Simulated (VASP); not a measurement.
# The band structure of ZnCu₂SnS₄, by element

ZnCu₂SnS₄, tetragonal, space group I4̄ (No. 82), a = 5.361 Å and c = 10.703 Å. Computed with PBE in VASP (6 × 6 × 6 k-points). The size of the dots shows how much of each state lies on each element, as shares of the weight projected on atoms.

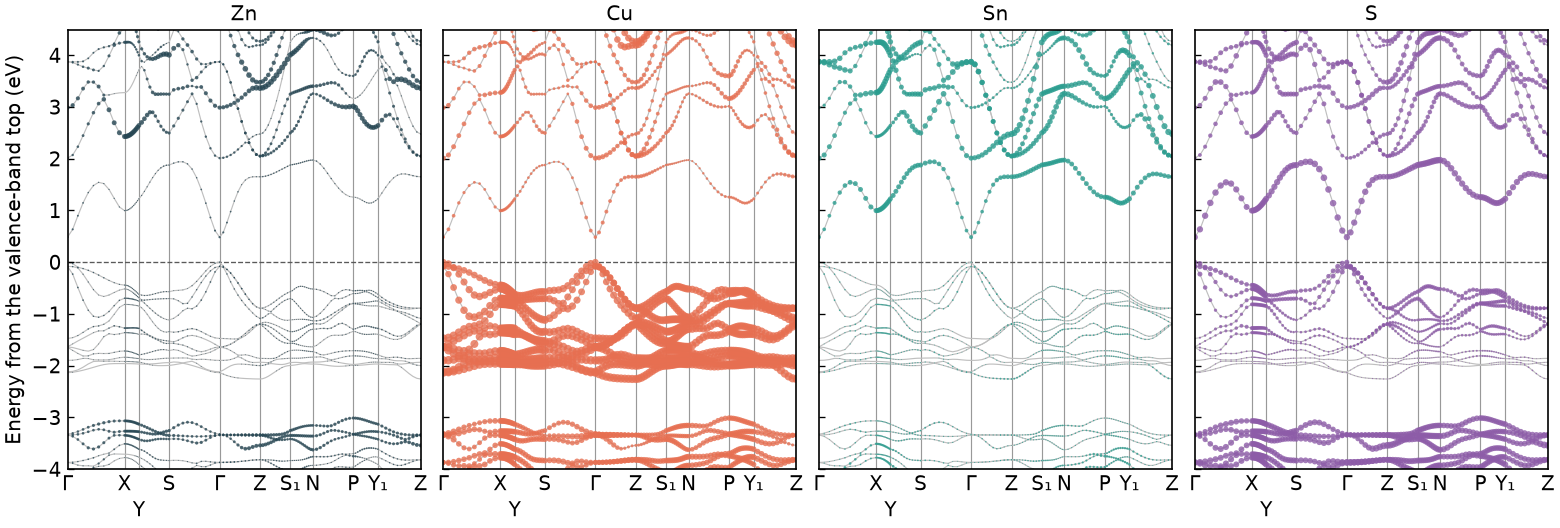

At the valence-band top, at Γ, 60 % of the weight lies on Cu, 35 % on S, 3 % on Zn and 2 % on Sn. At the conduction-band bottom, at Γ, 54 % of the weight lies on S, 22 % on Sn, 17 % on Cu and 7 % on Zn. Both band edges lie at Γ on this path. The gap is 0.48 eV and direct on this path, to within 0.01 eV. No spin–orbit coupling is included, which for Sn changes the bands noticeably.

Run time: 2.2 min on 8 MPI ranks of Intel Xeon Platinum 8488C (Sapphire Rapids), shared host (VASP, SCF and bands, PBE, ZnCu2SnS4, 8 atoms, k-mesh 6×6×6, cutoff 400 eV).
